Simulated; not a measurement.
**Single-point calculation, with input and output: MnHg**

The run: single-point calculation of MnHg (P4/mmm, 2 atoms in the cell). Method and program: DFT, PBE, all-electron LAPW, Dirac equation with spin-orbit coupling.

The structure derives from an entry of the Crystallography Open Database. It belongs to a series of runs on one base structure; here: stretched by -2 % along [0.0, 0.0, 1.0] at fixed volume; spin-orbit coupling, moments along 001, LAPW. Figures and captions count atoms from 1; the log counts them from 0 in places.

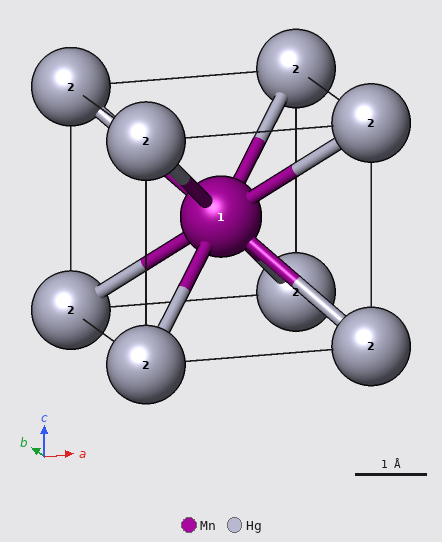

The structure as given in the input (ball-and-stick view of the cell of the calculation, seen slightly off an axis; atoms are numbered from 1 in the order of the input).

**The input**
```yaml
crystal:
  lattice:
    - [3.3486556853, 0.0, 0.0]
    - [0.0, 3.3486556853, 0.0]
    - [0.0, 0.0, 3.2487]
  atoms:
    - { symbol: Mn, position: [0.5, 0.5, 0.5], spin: 3.9, spin_axis: [0.0, 0.0, 1.0] }
    - { symbol: Hg, position: [0.0, 0.0, 0.0] }
magnetization:
  noncollinear: true
  spin_orbit: true
kpoints:
  mp_grid: { grid: [7, 7, 8] }
scf:
  occupations: { method: fermi_dirac, width: 0.1 }
  convergence: { dr2_threshold: 1.0e-08 }
  max_iter: 60
  lower_state_search: "off"
hamiltonian:
  xc: pbe
  pseudopotentials: { kind: all_electron, lapw: { basis_error: 2.5e-05 } }
output:
  eigenvalues: false
  hubbard: { sites: [{ species: Mn, l: d }] }
checkpoint:
  write: state
  compress: false
  write_every: 100000
  read: start
```

Run on 4 threads of Intel Xeon @ 3.00GHz (Skylake/Cascade Lake), 12 GiB of memory available, shared host.

Command:
```bash
dft run input.yaml --threads 4 --pin off --max-ram 7168MiB --backend cpu --events-out ev --progress --plain --runs-dir out
```

**The program's output**
```
Warning: checkpoint.read: spin treatment differs: saved collinear, current noncollinear; the saved charge density seeds this run and the saved magnetisation is carried along the axis that this deck's starting moments share; the saved density holds an absolute magnetisation of 4.2e0 μB; saved orbitals and DFT+U occupations are not carried
settings of this run that can trade accuracy for cost: output.eigenvalues: false. Do not mix this run's numbers with those of runs without the same settings; the input reference describes each key
Mn: projections on atomic orbitals take those of the free atom 1s2 2s2 2p6 3s2 3p6 3d5 4s2, of charge +0.00 (hamiltonian.pseudopotentials.projection_atoms)
Hg: projections on atomic orbitals take those of the free atom 1s2 2s2 2p6 3s2 3p6 3d10 4s2 4p6 4d10 4f14 5s2 5p6 5d10 6s2, of charge +0.00 (hamiltonian.pseudopotentials.projection_atoms)
LAPW: plane waves up to 9.375 Å⁻¹, error target 2.5e-5 eV per atom; Dirac's equation on spinors; Mn in spheres of 1.397 Å, 15 of its electrons in bands; Hg in spheres of 1.475 Å, 44 of its electrons in bands (how accurate: hamiltonian.pseudopotentials.lapw.basis_error, Limitations)
Engine: dft, x86_64-unknown-linux-gnu
Pseudopotentials: kind: all_electron
Pseudopotential: Mn, LAPW, valence charge 15, lapw/all_electron/dirac/gaussian/Mn, Dirac's equation, gaussian nucleus
Pseudopotential: Hg, LAPW, valence charge 44, lapw/all_electron/dirac/gaussian/Hg, Dirac's equation, gaussian nucleus
Functional definition: PBE
  parameter kappa = 0.804
  parameter beta = 0.06672455060314922
  exchange = pbe_x(kappa = kappa, mu = beta*pi^2/3)
  correlation = pbe_c(beta = beta)
Crystal: 2 atoms, lattice volume = 36.429 Å³
Basis set: ecut = 334.88754925922325 eV, 477 PW (Γ), exchange–correlation at level 2
Bands: 72, of which v1, the nominal top of the filled ones, is band 59 counted from 1 (58 counted from 0)
Symmetry: 8 space group operations + 8 with time reversal
Magnetic group: BNS 123.345 (UNI 1005), of the structure as read, at distance tolerance 3.3e-5 Å
k-points: 50 of 392 (time reversal used)
Non-local potential: Mn, projectors of the file, none
Non-local potential: Hg, projectors of the file, none
Initial density: read from a saved state, or passed on in memory by an earlier SCF of this step, an earlier step, the calling program or the single point that the run made first
Starting moments: Σ|m| = 3.9 μB on 1 of 2 sites; this step starts from the density that it was given
Initial wavefunctions: plane waves of lowest kinetic energy (no species holds an atomic orbital)
Functional: x = pbe(κ = 0.804, μ = 0.2195149727645171), c = pbe(β = 0.06672455060314922)
iter 1 solved again at ethr=1.97e-6 eV; its pass at ethr=1.00e-1 eV (dr2=1.16e-3 eV) is discarded
SCF iter   1: F=—  HF=-566434.127575 eV  |F-HF|=—  |Δ(HF+E_count)|=         —  Δρ=1.23e-3  dr2=1.16e-3  dr2_m=1.23e-5  ethr=1.97e-6  |M|=3.88e0 ∫|m|=4.15e0 μB  β_m=0.30  ⟨swp⟩=4.0  Hψ=25637  notcnv=0
the basis was enlarged: its passes take 28.7 MiB over the memory plan, 4 of 4 planned eigensolver slots
preconditioner: auto → Kerker (q_TF=auto, 2.957 Å⁻¹)  [metal: Δε(μ)=0.047 eV  Ē_g=10.499 eV  σ=0.100 eV  W_gap=0.12  n_scr=18 (ndim 8)  ℏωp=26.8 eV  f_vac=0.000  D(μ)=1.40/eV (n_scr^D=6)]
spin=Noncollinear: Kerker preconditioning applied to the charge; magnetization (m_x, m_y, m_z) channels mix plain (no charge-response kernel on spin).
iter 2 solved again at ethr=7.75e-8 eV; its pass at ethr=1.97e-6 eV (dr2=4.57e-5 eV) is discarded
SCF iter   2: F=—  HF=-566433.535038 eV  |F-HF|=—  |Δ(HF+E_count)|=   5.93e-1  Δρ=4.03e-4  dr2=4.58e-5  dr2_m=2.94e-6  ethr=7.75e-8  |M|=3.87e0 ∫|m|=4.14e0 μB  β_m=0.57  ⟨swp⟩=2.1  Hψ=17917  notcnv=0
SCF iter   3: F=—  HF=-566433.090077 eV  |F-HF|=—  |Δ(HF+E_count)|=   4.45e-1  Δρ=5.47e-3  dr2=2.14e-2  dr2_m=2.29e-4  ethr=7.75e-8  |M|=3.91e0 ∫|m|=4.17e0 μB  β_m=0.46  ⟨swp⟩=3.8  Hψ=12101  notcnv=0
SCF iter   4: F=—  HF=-566433.059580 eV  |F-HF|=—  |Δ(HF+E_count)|=   3.05e-2  Δρ=1.12e-3  dr2=5.97e-4  dr2_m=1.11e-5  ethr=7.75e-8  |M|=3.87e0 ∫|m|=4.14e0 μB  β_m=0.40  ⟨swp⟩=3.9  Hψ=12111  notcnv=0
SCF iter   5: F=—  HF=-566433.057148 eV  |F-HF|=—  |Δ(HF+E_count)|=   2.43e-3  Δρ=2.87e-4  dr2=7.06e-5  dr2_m=4.12e-7  ethr=7.75e-8  |M|=3.88e0 ∫|m|=4.14e0 μB  β_m=0.48  ⟨swp⟩=3.0  Hψ=11057  notcnv=0
SCF iter   6: F=—  HF=-566433.056951 eV  |F-HF|=—  |Δ(HF+E_count)|=   1.98e-4  Δρ=1.74e-4  dr2=2.59e-5  dr2_m=4.64e-8  ethr=7.75e-8  |M|=3.88e0 ∫|m|=4.14e0 μB  β_m=0.62  ⟨swp⟩=2.0  Hψ=10520  notcnv=0
SCF iter   7: F=—  HF=-566433.056933 eV  |F-HF|=—  |Δ(HF+E_count)|=   1.81e-5  Δρ=1.17e-4  dr2=1.22e-5  dr2_m=6.24e-9  ethr=4.40e-8  |M|=3.88e0 ∫|m|=4.14e0 μB  β_m=0.81  ⟨swp⟩=2.0  Hψ=10520  notcnv=0
SCF iter   8: F=—  HF=-566433.056932 eV  |F-HF|=—  |Δ(HF+E_count)|=   9.55e-7  Δρ=3.22e-5  dr2=9.14e-7  dr2_m=3.57e-9  ethr=2.07e-8  |M|=3.88e0 ∫|m|=4.14e0 μB  β_m=0.85  ⟨swp⟩=2.0  Hψ=10521  notcnv=0
SCF iter   9: F=—  HF=-566433.056932 eV  |F-HF|=—  |Δ(HF+E_count)|=   1.03e-7  Δρ=6.57e-6  dr2=2.29e-8  dr2_m=8.85e-10  ethr=1.55e-9  |M|=3.88e0 ∫|m|=4.14e0 μB  β_m=0.92  ⟨swp⟩=2.0  Hψ=10521  notcnv=0
iter 10 did not close the SCF: its close was put off for a basis of augmented plane waves that was refined there (scf_convergence_deferred on its scf_iter line)
SCF iter  10: F=-566433.056932 eV  HF=-566433.056932 eV  |F-HF|=3.38e-9  |Δ(HF+E_count)|=   8.03e-9  Δρ=2.26e-6  dr2=1.99e-9  dr2_m=3.36e-11  ethr=3.88e-11  |M|=3.88e0 ∫|m|=4.14e0 μB  β_m=0.96  ⟨swp⟩=2.3  Hψ=10538  notcnv=0
SCF iter  11: F=—  HF=-566433.057776 eV  |F-HF|=—  |Δ(HF+E_count)|=         —  Δρ=7.13e-7  dr2=2.16e-10  dr2_m=3.36e-12  ethr=1.61e-11 (applied; sched 3.37e-12)  |M|=3.88e0 ∫|m|=4.14e0 μB  β_m=0.96  ⟨swp⟩=2.3  Hψ=10541  notcnv=0
the basis was enlarged: its passes take 31.5 MiB over the memory plan, 4 of 4 planned eigensolver slots
SCF iter  12: F=—  HF=-566433.057786 eV  |F-HF|=—  |Δ(HF+E_count)|=   9.67e-6  Δρ=1.14e-5  dr2=1.90e-8  dr2_m=1.09e-8  ethr=1.63e-11 (applied; sched 1.00e-12)  |M|=3.88e0 ∫|m|=4.14e0 μB  β_m=0.98  ⟨swp⟩=3.0  Hψ=10683  notcnv=0
SCF iter  13: F=—  HF=-566433.057786 eV  |F-HF|=—  |Δ(HF+E_count)|=   1.13e-7  Δρ=8.88e-6  dr2=5.36e-8  dr2_m=5.35e-10  ethr=1.67e-11 (applied; sched 1.00e-12)  |M|=3.88e0 ∫|m|=4.15e0 μB  β_m=0.99  ⟨swp⟩=3.0  Hψ=10865  notcnv=0
SCF iter  14: F=—  HF=-566433.057786 eV  |F-HF|=—  |Δ(HF+E_count)|=   1.29e-8  Δρ=4.93e-6  dr2=9.81e-9  dr2_m=2.93e-10  ethr=1.74e-11 (applied; sched 1.00e-12)  |M|=3.88e0 ∫|m|=4.15e0 μB  β_m=0.73  ⟨swp⟩=3.0  Hψ=11270  notcnv=0
SCF iter  15: F=—  HF=-566433.057786 eV  |F-HF|=—  |Δ(HF+E_count)|=   3.47e-8  Δρ=2.46e-6  dr2=1.91e-9  dr2_m=5.63e-11  ethr=1.59e-11 (applied; sched 1.00e-12)  |M|=3.88e0 ∫|m|=4.15e0 μB  β_m=0.86  ⟨swp⟩=2.0  Hψ=10521  notcnv=0
SCF iter  16: F=—  HF=-566433.057786 eV  |F-HF|=—  |Δ(HF+E_count)|=   1.98e-9  Δρ=2.22e-6  dr2=2.81e-9  dr2_m=1.70e-11  ethr=1.59e-11 (applied; sched 1.00e-12)  |M|=3.88e0 ∫|m|=4.15e0 μB  β_m=0.61  ⟨swp⟩=2.0  Hψ=10523  notcnv=0
SCF iter  17: F=-566433.057786 eV  HF=-566433.057786 eV  |F-HF|=3.61e-9  |Δ(HF+E_count)|=   1.63e-9  Δρ=1.17e-6  dr2=7.02e-10  dr2_m=4.86e-12  ethr=1.59e-11 (applied; sched 1.00e-12)  |M|=3.88e0 ∫|m|=4.15e0 μB  ⟨swp⟩=2.0  Hψ=10521  notcnv=0
SCF 1 converged in 17 iterations: F = -566433.057786 eV  dr2 = 7.02e-10
```

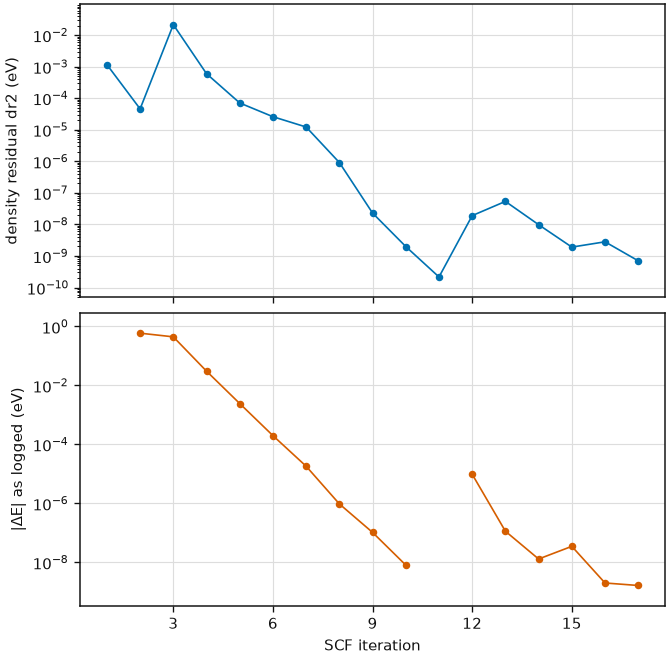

Convergence of the self-consistent field: density residual dr2 and size of the energy change against the SCF iteration. The residual falls unevenly and jumps up by a factor of two or more 3 times on the way down.

```
SCF converged after 17 iterations
Magnetization: |M| = 3.8767 μB,  M = (-0.0000, -0.0000, +3.8767) μB
Absolute magnetization: 4.1450 μB (∫|m|)
  site 0: m = (+0.0000, +0.0000, +3.9142) μB, |m| = 3.9142 μB  (R = 1.40 Å)
  site 1: m = (+0.0000, +0.0000, -0.0605) μB, |m| = 0.0605 μB  (R = 1.47 Å)
Free energy (F): -566433.057786 eV
Harris-Foulkes:  -566433.057786 eV  (|F-HF|=3.61e-9)
Internal energy: -566433.010192 eV  (E = F + TS)
E sigma→0 (E₀):  -566433.033989 eV
Entropy (-TS):   -0.047594 eV (-23.797 meV/atom)
Fermi energy:    18.349910 eV
--- Per-component energies (eV) ---
  E_band       = -4843.779961
  E_kinetic    = 648579.576846
  E_xc         = -11594.467804
  E_electrostatic = -1203418.119234  (all electrons and nuclei)
  E_smearing   = -0.047594  (= −TS)
  E_closure    = 0.000000  (closes the sum)
  E_atoms      = -566423.936456  (free atoms, spherical and without spin; not in F)
  Σ components = -566433.057786   (vs F -566433.057786, Δ=0.00e0)
  Basis errors (estimates in eV, not in F): energy 7.4e-6 per atom: plane waves 5.4e-6 (2.8e-6 summed), levels above the bands 6.1e-28, relativity 2.3e-8, radial functions 2.0e-6, core shells 4.1e-9; eigenvalues (radial functions only) 5.4e-8; not estimated: angular momenta, meshes, grids; target (lapw.basis_error) 2.5e-5; muffin-tin radii Mn 1.397 Å, Hg 1.475 Å
--- Occupation matrices: 1 shell (Löwdin-built; ε = 2.00e-2, provisional) ---
  Mn0 d_3D: site group D4h (4/mmm)
  Mn0 d_3D spinor Tr n = 5.7356  λ = 0.118 0.140 0.200 0.212 0.213 0.959 0.962 0.964 0.983 0.985  [x2-y2 1.00 (Eg 1.00) E3/2g(1.00) | z2 1.00 (Eg 1.00) E1/2g(1.00) | 3× xy 0.33 (T2g 1.00) E3/2g(0.67) | 5× xz 0.20 (T2g 0.60) E3/2g(0.60)]
  Tr n, λ and their labels are of the run-group-symmetrised matrices; stabiliser: 16 of 32 elements of G0×{1,Θ} (closed), max defect 2.6e-15 at τ = 4.2e-3
settings of this run that can trade accuracy for cost: output.eigenvalues: false. Do not mix this run's numbers with those of runs without the same settings; the input reference describes each key
```

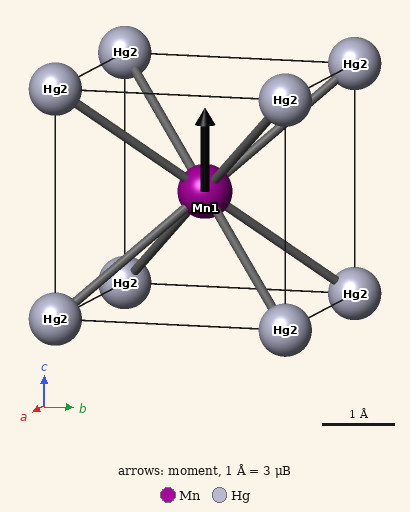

Magnetic moments of the sites as black arrows (ball-and-stick view of the cell of the calculation, seen slightly off an axis; atoms are numbered from 1 in the order of the input); small moments hardly show. Site moments: Mn1 (3.55 μB). They are counted near the atoms and needn't add up to the moment of the cell.

**Results in brief**

```csv
quantity,value
outcome,converged
space group (tolerance 0.01 Å),P4/mmm (123)
electrons in bands (core shells apart),59
free energy,−566433.0578 eV
Fermi energy,18.350 eV
net moment of the cell,3.88 μB
integrated absolute moment,4.15 μB
wall time,1.8 min (CPU time 6.6 min)
peak memory,1.6 GiB
```
